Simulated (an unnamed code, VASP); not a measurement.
## YSb in two plane-wave programs

Aim: how closely do two programs agree when they are given the same cell, functional and k mesh? The structure shown is the end of the VASP relaxation below.

Main program and level: unnamed code; plane waves, with VASP 6.6.1 beside it; single point at PBEsol and band structure at PBEsol.

## Step 1: The structure

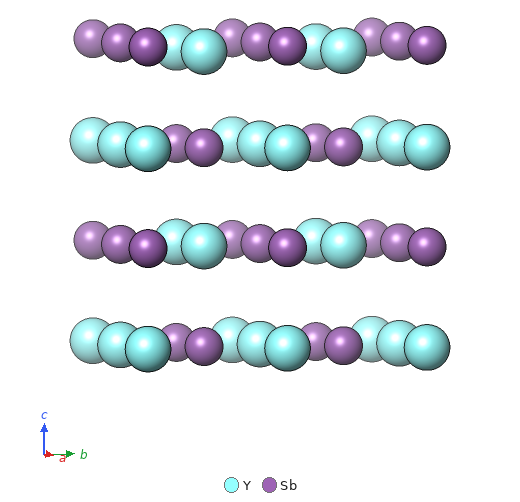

The cell as given, from the side, with the c axis up (yttrium teal, antimony purple). 2×2×1 cells are drawn. Some periodic images of atoms are drawn too.

The cell holds 8 atoms: 4 Y and 4 Sb. Cell: a = 4.377 Å, b = 4.377 Å, c = 24.285 Å, α = 90.0°, β = 90.0°, γ = 90.0°. It derives from YSb. The (1 0 0) slab of YSb, cut from the database cell (so at first; earlier steps may have moved the atoms). Vacuum lies along c.

As a file:

```xyz
8
Lattice="4.3770 0.0000 0.0000 0.0000 4.3770 0.0000 0.0000 0.0000 24.2850" Properties=species:S:1:pos:R:3
Y     0.0000    0.0000    7.5000
Y     2.1885    2.1885   10.5950
Y     0.0000    0.0000   13.6691
Y     2.1885    2.1885   16.5855
Sb    2.1885    2.1885    7.5000
Sb    0.0000    0.0000   10.5950
Sb    2.1885    2.1885   13.6231
Sb    0.0000    0.0000   16.8020
```

## Step 2: VASP: relaxation, PBEsol

This run makes the geometry at which the two programs are then compared.

Lines of VASP's logs that name or quote its potential files are left out.

INCAR reads:

```
SYSTEM = YSb
PREC = Normal
ENCUT = 300
EDIFF = 1E-05
NELM = 120
ISMEAR = 0
SIGMA = 0.05
LREAL = .FALSE.
ALGO = Fast
GGA = PS
NBANDS = 40
LORBIT = 11
LWAVE = .FALSE.
LCHARG = .FALSE.
KPAR = 2
IBRION = 2
NSW = 40
ISIF = 2
EDIFFG = -0.03
POTIM = 0.4
MAXMIX = 40
IDIPOL = 3
LDIPOL = .TRUE.
DIPOL = 0.5 0.5 0.5
```

POSCAR reads:

```
YSb
1.0
    4.3769909755      0.0000000000      0.0000000000
    0.0000000000      4.3769909755      0.0000000000
    0.0000000000      0.0000000000     24.2850000000
Y Sb
4 4
Selective dynamics
Direct
    0.0000000000      0.0000000000      0.3088326100  F F F
    0.5000000000      0.5000000000      0.4362775400  F F F
    0.0000000000      0.0000000000      0.5637224600  T T T
    0.5000000000      0.5000000000      0.6911673900  T T T
    0.5000000000      0.5000000000      0.3088326100  F F F
    0.0000000000      0.0000000000      0.4362775400  F F F
    0.5000000000      0.5000000000      0.5637224600  T T T
    0.0000000000      0.0000000000      0.6911673900  T T T
```

KPOINTS reads:

```
Automatic mesh
0
Gamma
6 6 1
0 0 0
```

PAW data sets: Y_sv and Sb (PBE family, release 64).

On the command line:

```console
mpirun -np 2 vasp_std
```

Numbers of over 12 decimals in the logs are rounded to 6 here.

The log of the run:

```text
[banner, memory and clock lines left out]
running    2 mpi-ranks, on    1 nodes
 distrk:  each k-point on    1 cores,    2 groups
 distr:  one band on    1 cores,    1 groups

 POSCAR found type information on POSCAR Y Sb
 POSCAR found :  2 types and       8 ions
|                                                                             |
|               ----> ADVICE to this user running VASP <----                  |
|                                                                             |
|     You enforced a specific xc type in the INCAR file but a different       |
|     [... a line on the potential file left out ...]
|     I HOPE YOU KNOW WHAT YOU ARE DOING!                                     |
|                                                                             |

 LDA part: xc-table for (Slater+PW92), standard interpolation
 POSCAR, INCAR and KPOINTS ok, starting setup
 FFT: planning ... GRIDC
 FFT: planning ... GRID_SOFT
 FFT: planning ... GRID
 WAVECAR not read
 entering main loop
       N       E                     dE             d eps       ncg     rms          rms(c)
DAV:   1     0.280623570182E+03    0.28062E+03   -0.22205E+04  1040   0.890E+02
DAV:   2    -0.242018764724E+02   -0.30483E+03   -0.29431E+03   952   0.245E+02
DAV:   3    -0.530427218784E+02   -0.28841E+02   -0.28481E+02  1128   0.535E+01
DAV:   4    -0.576294075681E+02   -0.45867E+01   -0.45684E+01  1480   0.195E+01
DAV:   5    -0.577825018754E+02   -0.15309E+00   -0.15306E+00  1168   0.362E+00    0.480E+01
RMM:   6    -0.536787437572E+02    0.41038E+01   -0.73854E+00   936   0.782E+00    0.337E+01
RMM:   7    -0.548791630469E+02   -0.12004E+01   -0.29149E+01  1126   0.139E+01    0.783E+00
RMM:   8    -0.533239992044E+02    0.15552E+01   -0.43301E+00   924   0.696E+00    0.342E+00
RMM:   9    -0.533772646241E+02   -0.53265E-01   -0.74697E-01  1147   0.288E+00    0.212E+00
RMM:  10    -0.533500648286E+02    0.27200E-01   -0.57500E-01  1079   0.213E+00    0.767E-01
RMM:  11    -0.533593245383E+02   -0.92597E-02   -0.10850E-01  1176   0.102E+00    0.522E-01
RMM:  12    -0.533610111450E+02   -0.16866E-02   -0.47140E-02  1231   0.543E-01    0.445E-01
RMM:  13    -0.533629901948E+02   -0.19790E-02   -0.19362E-02  1263   0.316E-01    0.398E-01
RMM:  14    -0.533632183462E+02   -0.22815E-03   -0.98750E-03  1124   0.281E-01    0.593E-02
[...]
RMM:  19    -0.533644216243E+02   -0.16829E-03   -0.63133E-04  1037   0.550E-02    0.416E-02
RMM:  20    -0.533645636638E+02   -0.14204E-03   -0.34539E-04   892   0.378E-02    0.273E-02
RMM:  21    -0.533647559654E+02   -0.19230E-03   -0.27184E-04   869   0.281E-02    0.288E-02
RMM:  22    -0.533648208220E+02   -0.64857E-04   -0.15723E-04   697   0.210E-02    0.214E-02
RMM:  23    -0.533648916638E+02   -0.70842E-04   -0.12546E-04   713   0.194E-02    0.513E-03
RMM:  24    -0.533649114387E+02   -0.19775E-04   -0.73653E-05   577   0.149E-02    0.219E-03
RMM:  25    -0.533649268372E+02   -0.15399E-04   -0.67779E-05   617   0.142E-02    0.431E-03
RMM:  26    -0.533649339585E+02   -0.71213E-05   -0.41002E-05   459   0.118E-02
   1 F= -.53364934E+02 E0= -.53364210E+02  d E =-.533649E+02
[... from here on, the cycles between the ionic steps are left out ...]
   2 F= -.53389298E+02 E0= -.53388189E+02  d E =-.243636E-01
   4 F= -.53429179E+02 E0= -.53427508E+02  d E =-.854031E-02
   5 F= -.53437418E+02 E0= -.53435761E+02  d E =-.167796E-01
   6 F= -.53437447E+02 E0= -.53435789E+02  d E =-.168079E-01
   7 F= -.53438350E+02 E0= -.53436661E+02  d E =-.903160E-03
   8 F= -.53440125E+02 E0= -.53438381E+02  d E =-.267875E-02
   9 F= -.53439001E+02 E0= -.53437365E+02  d E =-.155440E-02
  10 F= -.53440453E+02 E0= -.53438715E+02  d E =-.300663E-02
  11 F= -.53441196E+02 E0= -.53439449E+02  d E =-.742660E-03
  12 F= -.53441457E+02 E0= -.53439705E+02  d E =-.100338E-02
  13 F= -.53441462E+02 E0= -.53439711E+02  d E =-.100876E-02
 curvature:  -4.45 expect dE=-0.449E-03 dE for cont linesearch -0.702E-07
 trial: gam= 0.27166 g(F)=  0.101E-03 g(S)=  0.000E+00 ort =-0.385E-05 (trialstep = 0.254E+01)
 search vector abs. value=  0.168E-03
 bond charge predicted
       N       E                     dE             d eps       ncg     rms          rms(c)
DAV:   1    -0.534413538304E+02    0.10826E-03   -0.50619E-02   832   0.103E+00    0.947E-02
RMM:   2    -0.534414092571E+02   -0.55427E-04   -0.37236E-03   879   0.241E-01    0.118E-01
RMM:   3    -0.534415535332E+02   -0.14428E-03   -0.54700E-04  1029   0.892E-02    0.786E-02
RMM:   4    -0.534416212957E+02   -0.67762E-04   -0.14615E-04   964   0.397E-02    0.800E-02
RMM:   5    -0.534416241970E+02   -0.29013E-05   -0.84968E-05   925   0.307E-02
  14 F= -.53441624E+02 E0= -.53439871E+02  d E =-.162057E-03
 trial-energy change:   -0.000162  1 .order   -0.000192   -0.000253   -0.000130
 step:   5.2279(harm=  5.2279)  dis= 0.00000  next Energy=   -53.441723 (dE=-0.261E-03)
 reached required accuracy - stopping structural energy minimisation
```

From OUTCAR (step 2):

```text
ion  position               nearest neighbor table
   1  0.000  0.000  0.309-   5 3.09   5 3.09   5 3.09   5 3.09   6 3.10
   2  0.500  0.500  0.436-   7 3.09   6 3.09   6 3.09   6 3.09   6 3.09   5 3.10
   3  0.000  0.000  0.564-   6 3.09   7 3.09   7 3.09   7 3.09   7 3.09   8 3.10
   4  0.500  0.500  0.691-   8 3.09   8 3.09   8 3.09   8 3.09   7 3.10
   5  0.500  0.500  0.309-   1 3.09   1 3.09   1 3.09   1 3.09   2 3.10
   6  0.000  0.000  0.436-   3 3.09   2 3.09   2 3.09   2 3.09   2 3.09   1 3.10
   7  0.500  0.500  0.564-   2 3.09   3 3.09   3 3.09   3 3.09   3 3.09   4 3.10
   8  0.000  0.000  0.691-   4 3.09   4 3.09   4 3.09   4 3.09   3 3.10

  LATTYP: Found a simple tetragonal cell.
 ALAT       =     4.3769909755
 C/A-ratio  =     5.5483322072

 Subroutine GETGRP returns: Found 16 space group operations
 (whereof  8 operations were pure point group operations)

The static configuration has the point symmetry C_4v.
 The point group associated with its full space group is D_4h.

 Found     10 irreducible k-points:

   k-points           NKPTS =     10   k-points in BZ     NKDIM =     10   number of bands    NBANDS=     40

   dimension x,y,z NGX =    20 NGY =   20 NGZ =  108
   dimension x,y,z NGXF=    40 NGYF=   40 NGZF=  216

   ENCUT  =  300.0 eV  22.05 Ry    4.70 a.u.   6.18  6.18 34.30*2*pi/ulx,y,z

   NELECT =      64.0000    total number of electrons

 k-points in reciprocal lattice and weights: Automatic mesh
   0.00000000  0.00000000  0.00000000       0.028
   0.16666667  0.00000000  0.00000000       0.111
   0.33333333  0.00000000  0.00000000       0.111
   0.50000000  0.00000000  0.00000000       0.056
   0.16666667  0.16666667  0.00000000       0.111
   0.33333333  0.16666667  0.00000000       0.222
   0.50000000  0.16666667  0.00000000       0.111
   0.33333333  0.33333333  0.00000000       0.111
   0.50000000  0.33333333  0.00000000       0.111
   0.50000000  0.50000000  0.00000000       0.028

 dipolmoment           0.000000      0.000000      0.037450 electrons x Angstroem

 average (electrostatic) potential at core
       1 -40.4339       2 -40.0030       3 -40.0501       4 -40.2322       5 -90.5831
       6 -90.6777       7 -90.6843       8 -90.5011

 E-fermi :   0.6533

 k-point     1 :       0.0000    0.0000    0.0000
  band No.  band energies     occupation
    ...
     28       0.2196      2.00000
     29       0.2707      2.00000
     30       0.6109      1.76903
     31       0.6517      1.03452
     32       0.6517      1.03452
     33       1.1090      0.00000
     34       1.1090      0.00000
     35       1.1126      0.00000
     36       1.5919      0.00000
     37       2.1144      0.00000
    ...

 k-point     2 :       0.1667    0.0000    0.0000
  band No.  band energies     occupation
    ...
     28      -0.2235      2.00000
     29      -0.2208      2.00000
     30       0.0200      2.00000
     31       0.0910      2.00000
     32       0.2895      2.00000
     33       1.2358      0.00000
     34       1.5049      0.00000
     35       1.8552      0.00000
     36       1.9669      0.00000
     37       2.1184      0.00000
    ...

 k-point     3 :       0.3333    0.0000    0.0000
  band No.  band energies     occupation
    ...
     28      -0.8147      2.00000
     29      -0.6842      2.00000
     30      -0.6160      2.00000
     31      -0.5155      2.00000
     32      -0.5023      2.00000
     33       2.0911      0.00000
     34       2.3241      0.00000
     35       2.4473      0.00000
     36       2.4485      0.00000
     37       2.5968      0.00000
    ...

  Total       -5.5834857     -5.5834857     -1.2636511      0.0000000      0.0000000     -0.0000000
  in kB      -19.2276664    -19.2276664     -4.3515939      0.0000000      0.0000000     -0.0000000
  external PRESSURE =     -14.2689756 kB  Pullay stress =       0.0000000 kB

  energy-cutoff  :      300.00
  volume of cell :      465.25
      direct lattice vectors                 reciprocal lattice vectors
     4.376990976  0.000000000  0.000000000     0.228467458  0.000000000  0.000000000
     0.000000000  4.376990976  0.000000000     0.000000000  0.228467458  0.000000000
     0.000000000  0.000000000 24.285000000     0.000000000  0.000000000  0.041177682

 POSITION                                       TOTAL-FORCE (eV/Angst)
 -----------------------------------------------------------------------------------
      0.00000      0.00000      7.50000         0.000000     -0.000000      0.767346
      2.18850      2.18850     10.59500         0.000000      0.000000     -0.106024
      0.00000      0.00000     13.66912         0.000000     -0.000000     -0.005346
      2.18850      2.18850     16.58552         0.000000     -0.000000     -0.007952
      2.18850      2.18850      7.50000         0.000000      0.000000     -0.405288
      0.00000      0.00000     10.59500         0.000000      0.000000     -0.226816
      2.18850      2.18850     13.62307         0.000000     -0.000000     -0.021329
      0.00000      0.00000     16.80198         0.000000     -0.000000      0.005408
 -----------------------------------------------------------------------------------
    total drift:                               -0.000000     -0.000000     -0.007038

  FREE ENERGIE OF THE ION-ELECTRON SYSTEM (eV)
  ---------------------------------------------------
  free  energy   TOTEN  =       -53.4416241970 eV

  energy  without entropy=      -53.4381169630  energy(sigma->0) =      -53.43987058

 reached required accuracy - stopping structural energy minimisation

 vacuum level on the upper side and lower side of the slab         4.722         4.196

 total charge
# of ion       s       p       d       f       tot
--------------------------------------------------
    1        2.171   6.240   0.907   0.022   9.340
    2        2.171   6.303   0.949   0.027   9.451
    3        2.169   6.298   0.939   0.026   9.432
    4        2.175   6.257   0.928   0.024   9.383
    5        1.122   1.408   0.010   0.000   2.540
    6        1.117   1.444   0.013   0.000   2.573
    7        1.117   1.466   0.014   0.000   2.596
    8        1.124   1.399   0.010   0.000   2.532
--------------------------------------------------
tot         13.165  30.814   3.769   0.099  47.847

[... 3 further parts left out ...]
```

CONTCAR:

```
YSb
   1.00000000000000
     4.3769909755000000    0.0000000000000000    0.0000000000000000
     0.0000000000000000    4.3769909755000000    0.0000000000000000
     0.0000000000000000    0.0000000000000000   24.2850000000000001
  Y               Sb
     4     4
Selective dynamics
Direct
     0.0000000000000000    0.0000000000000000    0.3088326100000032   F   F   F
     0.5000000000000000    0.5000000000000000    0.4362775399999990   F   F   F
     0.0000000000000000    0.0000000000000000    0.5628626757123663   T   T   T
     0.5000000000000000    0.5000000000000000    0.6829530630868200   T   T   T
     0.5000000000000000    0.5000000000000000    0.3088326100000032   F   F   F
     0.0000000000000000    0.0000000000000000    0.4362775399999990   F   F   F
     0.5000000000000000    0.5000000000000000    0.5609665700184174   T   T   T
     0.0000000000000000    0.0000000000000000    0.6918664871775309   T   T   T
```

(Part 1 of 2 ends here.)

[Lines on the potential files, build, host, timing and source positions are cut from VASP's logs without a mark.]

[Logs are printed without paths, hosts, clocks, repeated set-up lines and the standing remarks that a program may print on its own settings, such as how far it seeks lower states.]

[Hosts, paths, dates, database ids (printed as entryN), source tags and the programs' standing remarks are cut or masked in the printed files.]
